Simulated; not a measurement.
# C₄H₈F₂O: single points with varied inputs

Aim: run C₄H₈F₂O under a spread of inputs, and see what each costs and gives.

Computed with an electronic-structure code, Gaussian basis. Level: the settings change from run to run.

## 1. The geometry

The geometry comes from an earlier relaxation with PBE0-D4 in a triple-zeta def2 set; it is a stationary point, not always the lowest conformer.

SMILES `CC(F)OCCF`, 15 atoms, charge 0, spin multiplicity 1.

Atoms are counted from 1 here; the program's logs count them from 0.

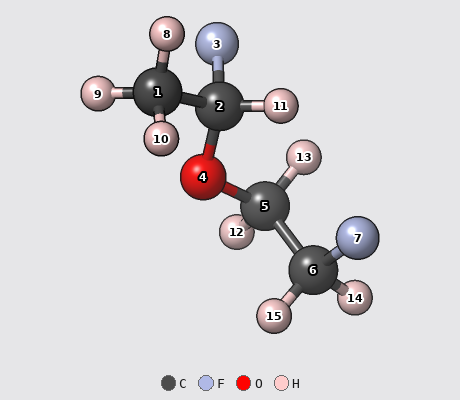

The structure; carbon dark grey, fluorine light blue, oxygen red, hydrogen pink; atoms are numbered from 1 in the order of the file.

## 2. B97/x2c-TZVPPall

This run has multiplicity 3, atoms shaken by 0.15 Å.

File in.yaml:

```yaml
crystal:
  periodic: [false, false, false]
  atoms:
    - {symbol: C, position_ang: [-1.141644, -0.759734, 1.899070]}
    - {symbol: C, position_ang: [-1.069035, -0.188014, 0.215307]}
    - {symbol: F, position_ang: [-2.168161, -0.144927, -0.633208]}
    - {symbol: O, position_ang: [0.033899, -0.784392, -0.357704]}
    - {symbol: C, position_ang: [0.467263, -0.117501, -1.341086]}
    - {symbol: C, position_ang: [1.901690, 0.770365, -0.974694]}
    - {symbol: F, position_ang: [1.706948, 1.798996, -0.062302]}
    - {symbol: H, position_ang: [-2.259338, -0.373683, 2.409918]}
    - {symbol: H, position_ang: [-1.808487, -1.891740, 1.364940]}
    - {symbol: H, position_ang: [-0.413960, -0.651471, 2.164045]}
    - {symbol: H, position_ang: [-0.723402, 1.363696, 0.727861]}
    - {symbol: H, position_ang: [0.762551, -0.572761, -2.175439]}
    - {symbol: H, position_ang: [-0.168447, 0.966397, -1.911772]}
    - {symbol: H, position_ang: [2.355479, 1.215722, -1.591177]}
    - {symbol: H, position_ang: [2.331059, 0.065119, -0.518147]}
basis:
  gaussian: {orbitals: x2c-TZVPPall}
magnetization: {spin_polarized: true, initial_magnetization: 2}
hamiltonian: {xc: {name: B97}}
output: {forces: true}
```

The run is started by

```console
$ dft run in.yaml --threads 4 --pin off --events-out ev --progress --plain --max-ram 11315MiB
```

Standard output, shortened:

```text
Functional definition: B97
  name "B97"
  cite "Becke, J. Chem. Phys. 107, 8554 (1997) doi:10.1063/1.475007"
[...]
      + integral(e_c_pw_opposite_spin*poly(b97_u_opposite, cos0, cos1, cos2))
1655 factors; their error is unknown
[...]
mean field -11751.97901045 eV, -431.8772628566 hartree, gradient 2.1e-5 eV, S^2 2.004262; 0 other end points of the search recorded, 0 dependent functions left out
[...]
reference -11751.97904179 eV, -431.8772640083 hartree; 30, 28 occupied and 299, 301 virtual orbitals, 1655 factors
Total energy: -11751.97904179 eV, -431.8772640083 hartree
Relativity: scalar
Atom 0 at    -1.141644    -0.759734     1.899070 Å, force   -33.118900    -4.470345   -14.462225 eV/Å
Atom 1 at    -1.069035    -0.188014     0.215307 Å, force    -0.892000    -3.168155     1.376186 eV/Å
Atom 2 at    -2.168161    -0.144927    -0.633208 Å, force     0.876840    -0.670335     1.336231 eV/Å
Atom 3 at     0.033899    -0.784392    -0.357704 Å, force    -3.152482    -2.370143     4.026541 eV/Å
Atom 4 at     0.467263    -0.117501    -1.341086 Å, force     2.825123    11.041402    -4.242309 eV/Å
Atom 5 at     1.901690     0.770365    -0.974694 Å, force   -11.085133    -2.165383     6.168945 eV/Å
Atom 6 at     1.706948     1.798996    -0.062302 Å, force    -0.740462     0.124554     0.752567 eV/Å
Atom 7 at    -2.259338    -0.373683     2.409918 Å, force     4.150883    -0.443122    -1.121630 eV/Å
Atom 8 at    -1.808487    -1.891740     1.364940 Å, force     3.088754     2.643969     2.171172 eV/Å
Atom 9 at    -0.413960    -0.651471     2.164045 Å, force    25.411301     2.920512    10.019759 eV/Å
Atom 10 at    -0.723402     1.363696     0.727861 Å, force     0.509731     2.972229     1.463087 eV/Å
Atom 11 at     0.762551    -0.572761    -2.175439 Å, force     0.872847    -2.845245    -3.206511 eV/Å
Atom 12 at    -0.168447     0.966397    -1.911772 Å, force     0.824023    -3.437001     2.132489 eV/Å
Atom 13 at     2.355479     1.215722    -1.591177 Å, force     6.092397     5.144989   -10.004726 eV/Å
Atom 14 at     2.331059     0.065119    -0.518147 Å, force     4.337076    -5.277926     3.590425 eV/Å
Dipole moment:     0.092785    -0.574067    -0.114423 e Å
```

Wall time 26 s (4 threads of Arm Neoverse V2, shared host); peak memory 1.4 GiB.

Largest force 36.414 eV/Å, dipole 2.85 D, ⟨S²⟩ 2.004.

## 3. B97M-V/cc-pVTZ

File in.yaml:

```yaml
crystal:
  periodic: [false, false, false]
  atoms:
    - {symbol: C, position_ang: [-1.270354, -0.814493, 1.744928]}
    - {symbol: C, position_ang: [-1.012971, -0.076675, 0.465699]}
    - {symbol: F, position_ang: [-2.171214, -0.092095, -0.308256]}
    - {symbol: O, position_ang: [-0.004224, -0.709288, -0.225367]}
    - {symbol: C, position_ang: [0.527847, 0.016978, -1.315657]}
    - {symbol: C, position_ang: [1.809654, 0.709811, -0.949312]}
    - {symbol: F, position_ang: [1.568142, 1.736903, -0.052217]}
    - {symbol: H, position_ang: [-2.121184, -0.372751, 2.263523]}
    - {symbol: H, position_ang: [-1.486292, -1.860691, 1.523744]}
    - {symbol: H, position_ang: [-0.391186, -0.759266, 2.387717]}
    - {symbol: H, position_ang: [-0.782868, 0.983162, 0.623098]}
    - {symbol: H, position_ang: [0.736440, -0.700389, -2.115107]}
    - {symbol: H, position_ang: [-0.202967, 0.736537, -1.697987]}
    - {symbol: H, position_ang: [2.275984, 1.140908, -1.841178]}
    - {symbol: H, position_ang: [2.503293, 0.010550, -0.474227]}
basis:
  gaussian: {orbitals: cc-pVTZ}
hamiltonian: {xc: {name: B97M-V}}
```

The command is unchanged.

Standard output, shortened:

```text
Functional definition: B97M-V
  name "B97M-V"
  cite "Mardirossian & Head-Gordon, J. Chem. Phys. 142, 074111 (2015) doi:10.1063/1.4907719"
  cite "Becke, J. Chem. Phys. 107, 8554 (1997) doi:10.1063/1.475007"
  cite "Vydrov & Van Voorhis, J. Chem. Phys. 133, 244103 (2010) doi:10.1063/1.3521275"
  # Of w^i u^j: cxij and so on, Table III.
[...]
  gx(w, u) = cx00 + cx01*u + cx02*u^2 + (cx10 + cx11*u)*w
  gss(w, u) = css00 + css02*u^2 + css10*w + (css32*w^3 + css42*w^4)*u^2
  gos(w, u) = cos00 + cos01*u + cos03*u^3 + cos10*w + cos32*w^3*u^2
[...]
      + integral(e_c_pw_mod_opposite_spin*gos(b97_w_opposite, b97_u_opposite)) + vv10(b, c)
1595 factors; their error is unknown
[...]
mean field -11761.06552154 eV, -432.2111859799 hartree, gradient 5.1e-5 eV, S^2 0.000000; 0 other end points of the search recorded, 0 dependent functions left out
reference -11761.06558307 eV, -432.2111882413 hartree; 29, 29 occupied and 293, 293 virtual orbitals, 1595 factors
Total energy: -11761.06558307 eV, -432.2111882413 hartree
```

Run time: 15 s. Hardware: 4 threads of Arm Neoverse V2, shared host.

## 4. RPA/aug-cc-pVDZ

This run has correlated electrons set to all.

in.yaml: that of step 3 with these lines changed.

```diff
@@ -19,3 +19,4 @@
 basis:
-  gaussian: {orbitals: cc-pVTZ}
-hamiltonian: {xc: {name: B97M-V}}
+  gaussian: {orbitals: aug-cc-pVDZ}
+hamiltonian: {xc: {name: PBE}}
+correlation: {method: rpa, electrons: all}
```

The command is unchanged.

Standard output:

```text
Functional definition: PBE
  name "PBE"
  cite "Perdew, Burke & Ernzerhof, Phys. Rev. Lett. 77, 3865 (1996) doi:10.1103/PhysRevLett.77.3865"
  parent pbe
  parameter kappa = 0.804
  parameter beta = 0.06672455060314922
  exchange = pbe_x(kappa = kappa, mu = beta*pi^2/3)
  correlation = pbe_c(beta = beta)
2261 factors; integrals over basis functions are off by at most 6.6e-4 eV
mean field evaluation 1: about -11733.0565 eV, gradient 7.8e1 eV
mean field evaluation 2: about -11733.0488 eV, gradient 7.8e1 eV
mean field evaluation 4: about -11746.1422 eV, gradient 2.8e1 eV
mean field evaluation 8: about -11747.5549 eV, gradient 2.7e-1 eV
mean field evaluation 16: about -11747.5558 eV, gradient 1.0e-4 eV
mean field -11747.55577709 eV, -431.7147120287 hartree, gradient 6.4e-6 eV, S^2 0.000000; 0 other end points of the search recorded, 0 dependent functions left out
reference -11696.78887092 eV, -429.8490626382 hartree; 29, 29 occupied and 204, 204 virtual orbitals, 2261 factors
Total energy: -11747.95575588 eV, -431.7294109780 hartree
```

Wall time 11 s (4 threads of Arm Neoverse V2, shared host); peak memory 0.94 GiB.

## 5. SVWN5/STO-3G

in.yaml: that of step 4 with these lines changed.

```diff
@@ -19,4 +19,4 @@
 basis:
-  gaussian: {orbitals: aug-cc-pVDZ}
-hamiltonian: {xc: {name: PBE}}
-correlation: {method: rpa, electrons: all}
+  gaussian: {orbitals: STO-3G}
+hamiltonian: {xc: {name: SVWN5}}
+output: {forces: true}
```

The command is unchanged.

Standard output, shortened:

```text
Functional definition: SVWN5
  name "SVWN5"
  cite "Dirac, Proc. Camb. Phil. Soc. 26, 376 (1930) doi:10.1017/S0305004100016108"
  cite "Slater, Phys. Rev. 81, 385 (1951) doi:10.1103/PhysRev.81.385"
  cite "Vosko, Wilk & Nusair, Can. J. Phys. 58, 1200 (1980) doi:10.1139/p80-159"
[...]
629 factors; integrals over basis functions are off by at most 3.5e-5 eV
[...]
mean field -11509.01079918 eV, -422.9483457823 hartree, gradient 1.1e-5 eV, S^2 0.000000; 0 other end points of the search recorded, 0 dependent functions left out
[...]
reference -11509.01082384 eV, -422.9483466885 hartree; 29, 29 occupied and 14, 14 virtual orbitals, 629 factors
Total energy: -11509.01082384 eV, -422.9483466885 hartree
Atom 0 at    -1.270354    -0.814493     1.744928 Å, force     0.177702    -0.641092     1.255431 eV/Å
[...]
Atom 5 at     1.809654     0.709811    -0.949312 Å, force     0.706137     1.471531     0.887794 eV/Å
Atom 6 at     1.568142     1.736903    -0.052217 Å, force    -0.318644     0.868564     0.778963 eV/Å
Atom 7 at    -2.121184    -0.372751     2.263523 Å, force    -0.326504     0.165923     0.221288 eV/Å
Atom 8 at    -1.486292    -1.860691     1.523744 Å, force    -0.076070    -0.394761    -0.031971 eV/Å
Atom 9 at    -0.391186    -0.759266     2.387717 Å, force     0.292929    -0.050400     0.362397 eV/Å
Atom 10 at    -0.782868     0.983162     0.623098 Å, force     0.533561     1.443118     0.661497 eV/Å
Atom 11 at     0.736440    -0.700389    -2.115107 Å, force     0.131761    -0.509793    -0.641066 eV/Å
Atom 12 at    -0.202967     0.736537    -1.697987 Å, force    -0.406101     0.629853    -0.401464 eV/Å
Atom 13 at     2.275984     1.140908    -1.841178 Å, force     0.554761     0.011842    -1.082079 eV/Å
Atom 14 at     2.503293     0.010550    -0.474227 Å, force     0.694372    -1.003026     0.067800 eV/Å
Dipole moment:     0.121266     0.046945    -0.068215 e Å
```

Wall time 0.6 s (4 threads of Arm Neoverse V2, shared host).

Largest force 3.911 eV/Å, dipole 0.71 D.

## 6. BHLYP/def2-SVPD

This run has charge +1, multiplicity 2, atoms shaken by 0.03 Å, D3(BJ) with three-body dispersion, the search for lower states set to off.

File in.yaml:

```yaml
crystal:
  periodic: [false, false, false]
  atoms:
    - {symbol: C, position_ang: [-1.293279, -0.806320, 1.750722]}
    - {symbol: C, position_ang: [-1.019228, -0.040450, 0.465142]}
    - {symbol: F, position_ang: [-2.124150, -0.147961, -0.333034]}
    - {symbol: O, position_ang: [0.002394, -0.677254, -0.224287]}
    - {symbol: C, position_ang: [0.564693, -0.012804, -1.313891]}
    - {symbol: C, position_ang: [1.817931, 0.727595, -0.942985]}
    - {symbol: F, position_ang: [1.558249, 1.688979, -0.050375]}
    - {symbol: H, position_ang: [-2.120497, -0.407516, 2.203892]}
    - {symbol: H, position_ang: [-1.481630, -1.878188, 1.538710]}
    - {symbol: H, position_ang: [-0.370719, -0.789734, 2.431383]}
    - {symbol: H, position_ang: [-0.821356, 1.010548, 0.615939]}
    - {symbol: H, position_ang: [0.767814, -0.725207, -2.115849]}
    - {symbol: H, position_ang: [-0.201108, 0.748561, -1.727667]}
    - {symbol: H, position_ang: [2.222972, 1.099880, -1.837168]}
    - {symbol: H, position_ang: [2.466788, 0.008588, -0.490735]}
basis:
  gaussian: {orbitals: def2-SVPD}
total_charge: 1
magnetization: {spin_polarized: true, initial_magnetization: 1}
hamiltonian: {xc: {name: BHLYP}, dispersion: d3bjatm}
scf: {lower_state_search: off}
output: {forces: true}
```

Same command.

Standard output, shortened:

```text
Functional definition: BHLYP
  name "BHLYP"
  cite "Becke, J. Chem. Phys. 98, 1372 (1993) doi:10.1063/1.464304"
  cite "Becke, Phys. Rev. A 38, 3098 (1988) doi:10.1103/PhysRevA.38.3098"
  cite "Lee, Yang & Parr, Phys. Rev. B 37, 785 (1988) doi:10.1103/PhysRevB.37.785"
[...]
1892 factors; their error is unknown
[...]
mean field -11734.39588457 eV, -431.2310948989 hartree, gradient 9.9e-6 eV, S^2 0.757938; 0 other end points of the search recorded, 0 dependent functions left out
[...]
reference -11734.39608833 eV, -431.2311023869 hartree; 29, 28 occupied and 184, 185 virtual orbitals, 1892 factors
Total energy: -11734.73256998 eV, -431.2434678595 hartree
Atom 0 at    -1.293279    -0.806320     1.750722 Å, force     3.824552    -1.545439    -0.881089 eV/Å
Atom 1 at    -1.019228    -0.040450     0.465142 Å, force    -3.306376    -0.977004     2.203834 eV/Å
[...]
Atom 7 at    -2.120497    -0.407516     2.203892 Å, force    -2.061464     1.203302     1.387184 eV/Å
Atom 8 at    -1.481630    -1.878188     1.538710 Å, force     0.011241     0.661281    -0.155695 eV/Å
Atom 9 at    -0.370719    -0.789734     2.431383 Å, force    -1.405945     0.277817    -0.873080 eV/Å
Atom 10 at    -0.821356     1.010548     0.615939 Å, force     0.633966     0.447235    -0.194352 eV/Å
Atom 11 at     0.767814    -0.725207    -2.115849 Å, force     0.382530    -0.352607     0.372033 eV/Å
Atom 12 at    -0.201108     0.748561    -1.727667 Å, force     1.130282    -1.098905     0.851989 eV/Å
Atom 13 at     2.222972     1.099880    -1.837168 Å, force     0.514274     0.751389    -1.382083 eV/Å
Atom 14 at     2.466788     0.008588    -0.490735 Å, force     0.811460    -0.385087     0.280639 eV/Å
Dipole moment:     0.452425    -0.237354    -0.346916 e Å
Checks for a lower state left out: stability, starts, cluster_reference, orbital_swaps, neighbouring_geometries, increment
```

Run time: 6.5 s. Hardware: 4 threads of Arm Neoverse V2, shared host.

Largest force 4.228 eV/Å, ⟨S²⟩ 0.758.

[end of part 1 of 2]
